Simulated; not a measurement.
Molecular dynamics, with input and output: Al$_{2}$ZnHF

Al$_{2}$ZnHF, computed with RKS BLYP-d3bj/6-31G*.

The geometry comes from this level: PBE0-D4/def2-TZVP. Figures and captions count atoms from 1; the log counts them from 0 in places.

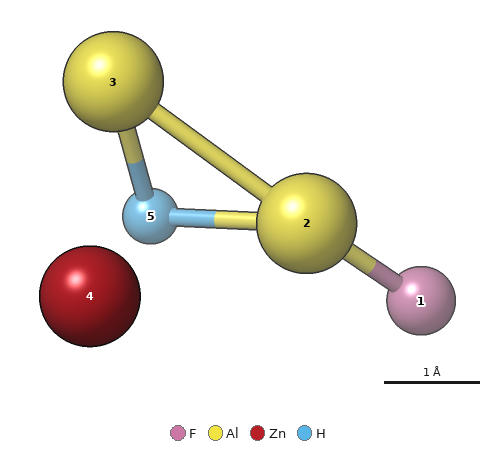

*The starting structure (ball-and-stick view, seen at a tilt; atoms are numbered from 1 in the order of the input). Sticks mark near contacts.*

Bond lengths as drawn: Al–Al 2.53 Å, Al–F 1.66 Å and Al–H 1.83 to 1.91 Å.

## Summary

| quantity | value |
| --- | --- |
| outcome | finished |
| mean temperature over the second half | 826 K |
| trajectory | 20 steps, 40 fs |
| ensemble | nvt_langevin |
| temperature in the input | 1000 K |
| time step | 2 fs |
| potential energy (last step) | −64339.9810 eV |
| mean-field energy (last step) | −64339.6814 eV |
| dispersion energy (last step) | −0.2996 eV |
| SCF solution under orbital rotations (last step) | stable |
| largest force (length of the vector) (last step) | 3.416 eV/Å |
| dipole moment (last step) | 1.68 D |
| hardware | 2 threads of Arm Neoverse V1, 23 GiB of memory available, shared host |
| wall time | 40 s (CPU time 77 s) |
| peak memory | 0.38 GiB |

So short a trajectory is not equilibrated. The logged temperature at the start can lie below the typed one, since it is counted over all degrees of freedom.

## Input file
```yaml
crystal:
  periodic: [false, false, false]
  atoms:
    - {symbol: F, position_ang: [-0.576370, -2.203750, 0.819724]}
    - {symbol: Al, position_ang: [-0.445857, -0.562194, 0.626072]}
    - {symbol: Al, position_ang: [0.836886, 1.601214, 0.386642]}
    - {symbol: Zn, position_ang: [-0.831824, 1.122531, -1.462210]}
    - {symbol: H, position_ang: [1.066965, -0.031402, -0.411527]}
basis:
  gaussian: {orbitals: "6-31G*"}
hamiltonian: {xc: {name: BLYP}, dispersion: d3bj}
md: {timestep: 2 fs, n_steps: 20, ensemble: nvt_langevin, temperature: 1000, initial_velocities: maxwell_boltzmann, friction: 0.01, seed: 163}
```

Launched with:
```bash
dft run in.yaml --threads 2 --pin off --events-out ev --progress --plain --max-ram 4352MiB
```

## The program's output
```
Functional definition: BLYP
  name "BLYP"
  cite "Becke, Phys. Rev. A 38, 3098 (1988) doi:10.1103/PhysRevA.38.3098"
  cite "Lee, Yang & Parr, Phys. Rev. B 37, 785 (1988) doi:10.1103/PhysRevB.37.785"
  parameter beta = 0.0042
  parameter a = 0.04918
  parameter b = 0.132
  parameter c = 0.2533
  parameter d = 0.349
  exchange = b88_x(beta = beta)
  correlation = lyp_c(a = a, b = b, c = c, d = d)
958 factors; their error is unknown
mean field evaluation 1: about -64333.8982 eV, gradient 5.7e1 eV
mean field evaluation 2: about -64223.4033 eV, gradient 2.2e2 eV
mean field evaluation 4: about -64338.2058 eV, gradient 2.8e1 eV
mean field evaluation 8: about -64340.0004 eV, gradient 2.8e-1 eV
mean field evaluation 16: about -64339.9765 eV, gradient 2.1e-4 eV
mean field -64339.97651671 eV, -2364.4505257866 hartree, gradient 2.6e-5 eV, S^2 0.000000; 0 other end points of the search recorded, 0 dependent functions left out
the calculation of the forces begins
reference -64339.97683024 eV, -2364.4505373085 hartree; 33, 33 occupied and 58, 58 virtual orbitals, 958 factors
md step     0: t =     0.00 fs  T =   800.0 K  F+E_penalty+E_count = -64340.24627428 eV  E_kin = 0.517040 eV  (30 SCF iters)
these checks for a lower state are left out or cut short: starts, cluster_reference, orbital_swaps, neighbouring_geometries, increment
958 factors; their error is unknown
mean field -64339.98227551 eV, -2364.4507374186 hartree, gradient 1.4e-5 eV, S^2 0.000000; 0 other end points of the search recorded, 0 dependent functions left out
[... from here on the field's lines of each further geometry are left out, up to the last ...]
md step     1: t =     2.00 fs  T =   751.8 K  F+E_penalty+E_count = -64340.26014237 eV  E_kin = 0.485919 eV  (30 SCF iters, 5 dispersion substeps)
md step     2: t =     4.00 fs  T =   632.0 K  F+E_penalty+E_count = -64340.22388988 eV  E_kin = 0.408484 eV  (31 SCF iters, 5 dispersion substeps)
md step     3: t =     6.00 fs  T =   720.5 K  F+E_penalty+E_count = -64340.16905768 eV  E_kin = 0.465659 eV  (32 SCF iters, 5 dispersion substeps)
md step     4: t =     8.00 fs  T =   655.8 K  F+E_penalty+E_count = -64340.11539693 eV  E_kin = 0.423871 eV  (31 SCF iters, 5 dispersion substeps)
md step     5: t =    10.00 fs  T =   753.6 K  F+E_penalty+E_count = -64340.06853071 eV  E_kin = 0.487029 eV  (31 SCF iters, 5 dispersion substeps)
md step     6: t =    12.00 fs  T =   609.6 K  F+E_penalty+E_count = -64340.02896435 eV  E_kin = 0.393972 eV  (31 SCF iters, 5 dispersion substeps)
md step     7: t =    14.00 fs  T =   522.0 K  F+E_penalty+E_count = -64339.99800619 eV  E_kin = 0.337348 eV  (31 SCF iters, 5 dispersion substeps)
md step     8: t =    16.00 fs  T =   520.8 K  F+E_penalty+E_count = -64339.97481827 eV  E_kin = 0.336596 eV  (31 SCF iters, 5 dispersion substeps)
md step     9: t =    18.00 fs  T =   632.6 K  F+E_penalty+E_count = -64339.96726300 eV  E_kin = 0.408862 eV  (31 SCF iters, 5 dispersion substeps)
md step    10: t =    20.00 fs  T =   756.5 K  F+E_penalty+E_count = -64339.97914850 eV  E_kin = 0.488955 eV  (31 SCF iters, 5 dispersion substeps)
md step    11: t =    22.00 fs  T =   791.0 K  F+E_penalty+E_count = -64340.01450005 eV  E_kin = 0.511207 eV  (31 SCF iters, 5 dispersion substeps)
md step    12: t =    24.00 fs  T =   907.3 K  F+E_penalty+E_count = -64340.06477255 eV  E_kin = 0.586373 eV  (32 SCF iters, 5 dispersion substeps)
md step    13: t =    26.00 fs  T =  1117.5 K  F+E_penalty+E_count = -64340.11434036 eV  E_kin = 0.722253 eV  (30 SCF iters, 5 dispersion substeps)
md step    14: t =    28.00 fs  T =  1200.1 K  F+E_penalty+E_count = -64340.13133989 eV  E_kin = 0.775633 eV  (31 SCF iters, 5 dispersion substeps)
md step    15: t =    30.00 fs  T =   821.7 K  F+E_penalty+E_count = -64340.10817965 eV  E_kin = 0.531053 eV  (31 SCF iters, 5 dispersion substeps)
md step    16: t =    32.00 fs  T =   762.8 K  F+E_penalty+E_count = -64340.05930263 eV  E_kin = 0.493027 eV  (30 SCF iters, 5 dispersion substeps)
md step    17: t =    34.00 fs  T =   751.6 K  F+E_penalty+E_count = -64339.99252412 eV  E_kin = 0.485736 eV  (30 SCF iters, 5 dispersion substeps)
md step    18: t =    36.00 fs  T =   603.8 K  F+E_penalty+E_count = -64339.94117435 eV  E_kin = 0.390218 eV  (30 SCF iters, 5 dispersion substeps)
md step    19: t =    38.00 fs  T =   647.7 K  F+E_penalty+E_count = -64339.93777695 eV  E_kin = 0.418605 eV  (31 SCF iters, 5 dispersion substeps)
the calculation of the forces begins
reference -64339.68142770 eV, -2364.4396814656 hartree; 33, 33 occupied and 58, 58 virtual orbitals, 958 factors
958 factors; their error is unknown
mean field evaluation 192: about -64339.6811 eV, gradient 2.0e-2 eV
mean field -64339.68111227 eV, -2364.4396698736 hartree, gradient 1.2e-5 eV, S^2 0.000000; 1 other end points of the search recorded, 0 dependent functions left out
the calculation of the forces begins
reference -64339.68142770 eV, -2364.4396814656 hartree; 33, 33 occupied and 58, 58 virtual orbitals, 958 factors
md step    20: t =    40.00 fs  T =   722.8 K  F+E_penalty+E_count = -64339.98070698 eV  E_kin = 0.467162 eV  (31 SCF iters, 5 dispersion substeps)
```

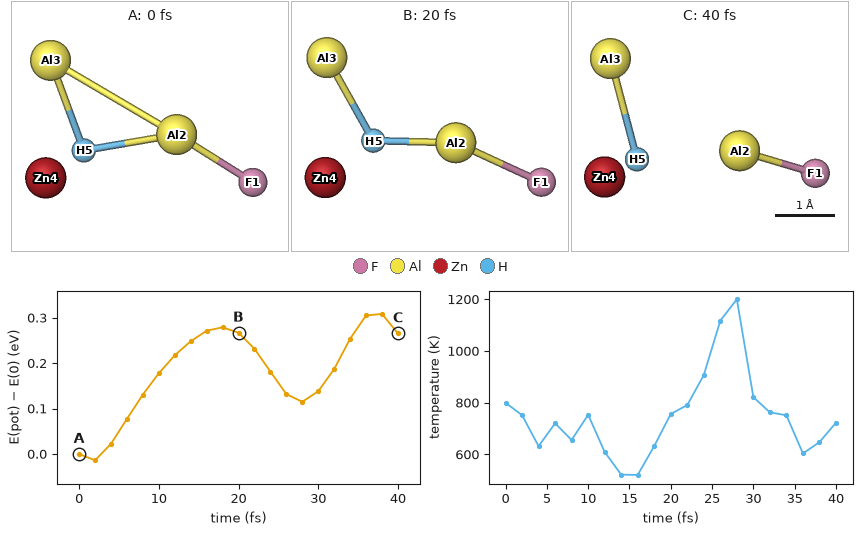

*Frames of the molecular dynamics (ball-and-stick, seen at a tilt) above the curves, on which the letters mark them.*

The trajectory kept here has 21 frames over 40 fs. The temperature starts at 800 K, ranges from 521 to 1200 K and averages 826 K over the second half. The potential energy ends 0.266 eV above its first value. After an unweighted best fit of the last frame on the first, the root-mean-square displacement is 0.18 Å, and Al2 has moved furthest (0.30 Å).

```
Total energy: -64339.98102242 eV, -2364.4506913683 hartree
Atom 0 at    -0.321216    -2.282376     0.817118 Å, force     0.376649    -2.805029     0.588165 eV/Å
Atom 1 at    -0.590929    -0.771353     0.375940 Å, force     0.056622     3.364034    -0.588881 eV/Å
Atom 2 at     0.811911     1.604168     0.458388 Å, force    -0.694156    -0.704397    -0.638178 eV/Å
Atom 3 at    -0.991230     1.198720    -1.344424 Å, force     0.524911    -0.051823     0.404363 eV/Å
Atom 4 at     1.053677     0.045344    -0.689559 Å, force    -0.264025     0.197214     0.234532 eV/Å
Dipole moment:    -0.122566     0.284698    -0.161646 e Å
```

## Trajectory as extended XYZ (Å, eV, eV/Å), 21 frames, from step=0 to step=20
```
5
Properties=species:S:1:pos:R:3:forces:R:3 step=0 time_fs=0.0 energy=-64340.24627 temperature=800.0
F    -0.5764   -2.2037    0.8197   -0.0040  -0.7551   0.0717
Al   -0.4459   -0.5622    0.6261   -0.2535   0.7806  -0.2763
Al    0.8369    1.6012    0.3866   -0.1870   0.2538  -0.2910
Zn   -0.8318    1.1225   -1.4622    0.3860  -0.1484   0.6266
H     1.0670   -0.0314   -0.4115    0.0585  -0.1310  -0.1311
5
Properties=species:S:1:pos:R:3:forces:R:3 step=1 time_fs=2.0 energy=-64340.26014 temperature=751.8
F    -0.5738   -2.2358    0.8226    0.0339   0.2787  -0.0413
Al   -0.4567   -0.5562    0.6133   -0.1451  -0.2618  -0.2097
Al    0.8424    1.6100    0.3909   -0.1535   0.0767  -0.3550
Zn   -0.8317    1.1264   -1.4590    0.4078  -0.1589   0.5925
H     1.1219   -0.0901   -0.4109   -0.1431   0.0655   0.0135
5
Properties=species:S:1:pos:R:3:forces:R:3 step=2 time_fs=4.0 energy=-64340.22389 temperature=632.0
F    -0.5724   -2.2655    0.8256    0.0452   1.0272  -0.1386
Al   -0.4681   -0.5529    0.5998   -0.0329  -1.0007  -0.1341
Al    0.8477    1.6184    0.3949   -0.1470  -0.1065  -0.4173
Zn   -0.8322    1.1313   -1.4560    0.4288  -0.1599   0.5683
H     1.1633   -0.1341   -0.4142   -0.2941   0.2398   0.1218
5
Properties=species:S:1:pos:R:3:forces:R:3 step=3 time_fs=6.0 energy=-64340.16906 temperature=720.5
F    -0.5708   -2.2934    0.8294    0.0422   1.5789  -0.2305
Al   -0.4809   -0.5522    0.5844    0.0506  -1.5076  -0.0270
Al    0.8529    1.6283    0.3995   -0.1844  -0.2745  -0.4567
Zn   -0.8340    1.1363   -1.4535    0.4460  -0.1555   0.5516
H     1.1765   -0.1675   -0.4055   -0.3545   0.3587   0.1627
5
Properties=species:S:1:pos:R:3:forces:R:3 step=4 time_fs=8.0 energy=-64340.11540 temperature=655.8
F    -0.5670   -2.3189    0.8358    0.0276   1.9716  -0.3208
Al   -0.4936   -0.5547    0.5672    0.1043  -1.8336   0.1107
Al    0.8590    1.6369    0.4040   -0.2527  -0.3998  -0.4615
Zn   -0.8371    1.1413   -1.4509    0.4575  -0.1511   0.5345
H     1.1662   -0.1935   -0.3763   -0.3367   0.4128   0.1371
5
Properties=species:S:1:pos:R:3:forces:R:3 step=5 time_fs=10.0 energy=-64340.06853 temperature=753.6
F    -0.5631   -2.3413    0.8441    0.0203   2.2564  -0.4191
Al   -0.5046   -0.5594    0.5470    0.1120  -2.0400   0.2780
Al    0.8660    1.6437    0.4073   -0.3349  -0.4603  -0.4424
Zn   -0.8431    1.1464   -1.4491    0.4679  -0.1440   0.5163
H     1.1483   -0.1941   -0.3416   -0.2652   0.3879   0.0672
5
Properties=species:S:1:pos:R:3:forces:R:3 step=6 time_fs=12.0 energy=-64340.02896 temperature=609.6
F    -0.5566   -2.3607    0.8490    0.0163   2.4596  -0.5099
Al   -0.5156   -0.5648    0.5276    0.0638  -2.1732   0.4524
Al    0.8712    1.6478    0.4090   -0.4160  -0.4270  -0.3920
Zn   -0.8521    1.1507   -1.4482    0.4731  -0.1365   0.4960
H     1.1244   -0.1684   -0.3036   -0.1373   0.2772  -0.0466
5
Properties=species:S:1:pos:R:3:forces:R:3 step=7 time_fs=14.0 energy=-64339.99801 temperature=522.0
F    -0.5476   -2.3745    0.8505    0.0074   2.5613  -0.5767
Al   -0.5274   -0.5714    0.5114   -0.0353  -2.2225   0.6145
Al    0.8741    1.6496    0.4083   -0.4926  -0.3180  -0.3142
Zn   -0.8613    1.1539   -1.4457    0.4691  -0.1311   0.4732
H     1.0880   -0.1328   -0.2663    0.0513   0.1103  -0.1969
5
Properties=species:S:1:pos:R:3:forces:R:3 step=8 time_fs=16.0 energy=-64339.97482 temperature=520.8
F    -0.5363   -2.3815    0.8517   -0.0121   2.5666  -0.6226
Al   -0.5404   -0.5799    0.4975   -0.1006  -2.1783   0.7381
Al    0.8762    1.6532    0.4075   -0.5660  -0.2413  -0.2564
Zn   -0.8706    1.1567   -1.4420    0.4689  -0.1241   0.4552
H     1.0547   -0.0989   -0.2401    0.2097  -0.0230  -0.3143
5
Properties=species:S:1:pos:R:3:forces:R:3 step=9 time_fs=18.0 energy=-64339.96726 temperature=632.6
F    -0.5194   -2.3836    0.8520   -0.0426   2.4896  -0.6498
Al   -0.5522   -0.5914    0.4838   -0.0867  -2.0539   0.8114
Al    0.8775    1.6570    0.4074   -0.6294  -0.1946  -0.2156
Zn   -0.8797    1.1599   -1.4364    0.4759  -0.1164   0.4359
H     1.0406   -0.0666   -0.2205    0.2827  -0.1247  -0.3818
5
Properties=species:S:1:pos:R:3:forces:R:3 step=10 time_fs=20.0 energy=-64339.97915 temperature=756.5
F    -0.4982   -2.3834    0.8513   -0.0805   2.3456  -0.6573
Al   -0.5624   -0.6066    0.4705   -0.0042  -1.8696   0.8362
Al    0.8750    1.6589    0.4066   -0.6743  -0.1703  -0.1867
Zn   -0.8893    1.1629   -1.4286    0.4837  -0.1095   0.4124
H     1.0416   -0.0414   -0.2124    0.2753  -0.1962  -0.4046
5
Properties=species:S:1:pos:R:3:forces:R:3 step=11 time_fs=22.0 energy=-64340.01450 temperature=791.0
F    -0.4794   -2.3795    0.8492   -0.1171   2.1200  -0.6376
Al   -0.5731   -0.6239    0.4586    0.1598  -1.6075   0.7953
Al    0.8696    1.6591    0.4077   -0.6972  -0.1899  -0.1830
Zn   -0.9005    1.1664   -1.4200    0.4930  -0.1004   0.3895
H     1.0635   -0.0206   -0.2286    0.1614  -0.2222  -0.3642
5
Properties=species:S:1:pos:R:3:forces:R:3 step=12 time_fs=24.0 energy=-64340.06477 temperature=907.3
F    -0.4629   -2.3677    0.8445   -0.1390   1.7293  -0.5721
Al   -0.5827   -0.6427    0.4475    0.3108  -1.1947   0.7012
Al    0.8639    1.6568    0.4100   -0.7039  -0.2406  -0.1998
Zn   -0.9120    1.1712   -1.4114    0.5027  -0.0926   0.3715
H     1.0938   -0.0065   -0.2587    0.0293  -0.2014  -0.3007
5
Properties=species:S:1:pos:R:3:forces:R:3 step=13 time_fs=26.0 energy=-64340.11434 temperature=1117.5
F    -0.4463   -2.3468    0.8392   -0.1315   1.0669  -0.4355
Al   -0.5922   -0.6641    0.4381    0.3994  -0.5212   0.5397
Al    0.8568    1.6528    0.4142   -0.6993  -0.3145  -0.2325
Zn   -0.9229    1.1768   -1.4024    0.5095  -0.0896   0.3604
H     1.1185   -0.0016   -0.2943   -0.0781  -0.1415  -0.2321
5
Properties=species:S:1:pos:R:3:forces:R:3 step=14 time_fs=28.0 energy=-64340.13134 temperature=1200.1
F    -0.4289   -2.3227    0.8356   -0.0780   0.1584  -0.2273
Al   -0.6005   -0.6872    0.4300    0.4298   0.3871   0.3024
Al    0.8498    1.6465    0.4218   -0.6868  -0.3968  -0.2857
Zn   -0.9334    1.1827   -1.3930    0.5180  -0.0838   0.3570
H     1.1480    0.0087   -0.3469   -0.1831  -0.0649  -0.1463
5
Properties=species:S:1:pos:R:3:forces:R:3 step=15 time_fs=30.0 energy=-64340.10818 temperature=821.7
F    -0.4117   -2.3021    0.8321    0.0173  -0.8085   0.0133
Al   -0.6048   -0.7078    0.4243    0.3862   1.3465   0.0331
Al    0.8443    1.6396    0.4300   -0.6731  -0.4737  -0.3551
Zn   -0.9443    1.1871   -1.3841    0.5262  -0.0749   0.3636
H     1.1667    0.0245   -0.4165   -0.2566   0.0106  -0.0548
5
Properties=species:S:1:pos:R:3:forces:R:3 step=16 time_fs=32.0 energy=-64340.05930 temperature=762.8
F    -0.3950   -2.2854    0.8263    0.1417  -1.7480   0.2571
Al   -0.6063   -0.7247    0.4193    0.2867   2.2831  -0.2342
Al    0.8397    1.6350    0.4372   -0.6688  -0.5369  -0.4256
Zn   -0.9545    1.1899   -1.3757    0.5321  -0.0648   0.3759
H     1.1653    0.0442   -0.4891   -0.2917   0.0667   0.0268
5
Properties=species:S:1:pos:R:3:forces:R:3 step=17 time_fs=34.0 energy=-64339.99252 temperature=751.6
F    -0.3759   -2.2723    0.8214    0.2905  -2.6474   0.5021
Al   -0.6055   -0.7413    0.4117    0.1497   3.1862  -0.4938
Al    0.8348    1.6302    0.4451   -0.6743  -0.5922  -0.4944
Zn   -0.9640    1.1923   -1.3679    0.5372  -0.0560   0.3894
H     1.1506    0.0614   -0.5548   -0.3031   0.1094   0.0968
5
Properties=species:S:1:pos:R:3:forces:R:3 step=18 time_fs=36.0 energy=-64339.94117 temperature=603.8
F    -0.3565   -2.2676    0.8189    0.4070  -3.2201   0.6742
Al   -0.6021   -0.7564    0.4019    0.0404   3.7735  -0.6748
Al    0.8285    1.6234    0.4519   -0.6833  -0.6624  -0.5640
Zn   -0.9729    1.1948   -1.3605    0.5409  -0.0555   0.4025
H     1.1245    0.0567   -0.6056   -0.3051   0.1645   0.1623
5
Properties=species:S:1:pos:R:3:forces:R:3 step=19 time_fs=38.0 energy=-64339.93778 temperature=647.7
F    -0.3388   -2.2723    0.8170    0.4357  -3.2578   0.7017
Al   -0.5966   -0.7669    0.3905    0.0105   3.8236  -0.7071
Al    0.8203    1.6149    0.4558   -0.6899  -0.7109  -0.6144
Zn   -0.9819    1.1972   -1.3527    0.5379  -0.0583   0.4090
H     1.0915    0.0439   -0.6479   -0.2942   0.2034   0.2108
5
Properties=species:S:1:pos:R:3:forces:R:3 step=20 time_fs=40.0 energy=-64339.98071 temperature=722.8
F    -0.3212   -2.2824    0.8171    0.3766  -2.8050   0.5882
Al   -0.5909   -0.7714    0.3759    0.0566   3.3640  -0.5889
Al    0.8119    1.6042    0.4584   -0.6942  -0.7044  -0.6382
Zn   -0.9912    1.1987   -1.3444    0.5249  -0.0518   0.4044
H     1.0537    0.0453   -0.6896   -0.2640   0.1972   0.2345
```

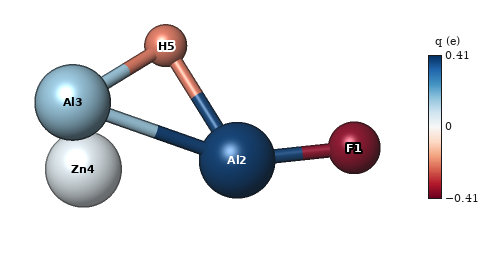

*Mulliken charges, as the colour of each atom (ball-and-stick view, seen at a tilt; atoms are numbered from 1 in the order of the input).*

By element: F −0.37, Al +0.15 to +0.39, Zn +0.05 and H −0.22 e.
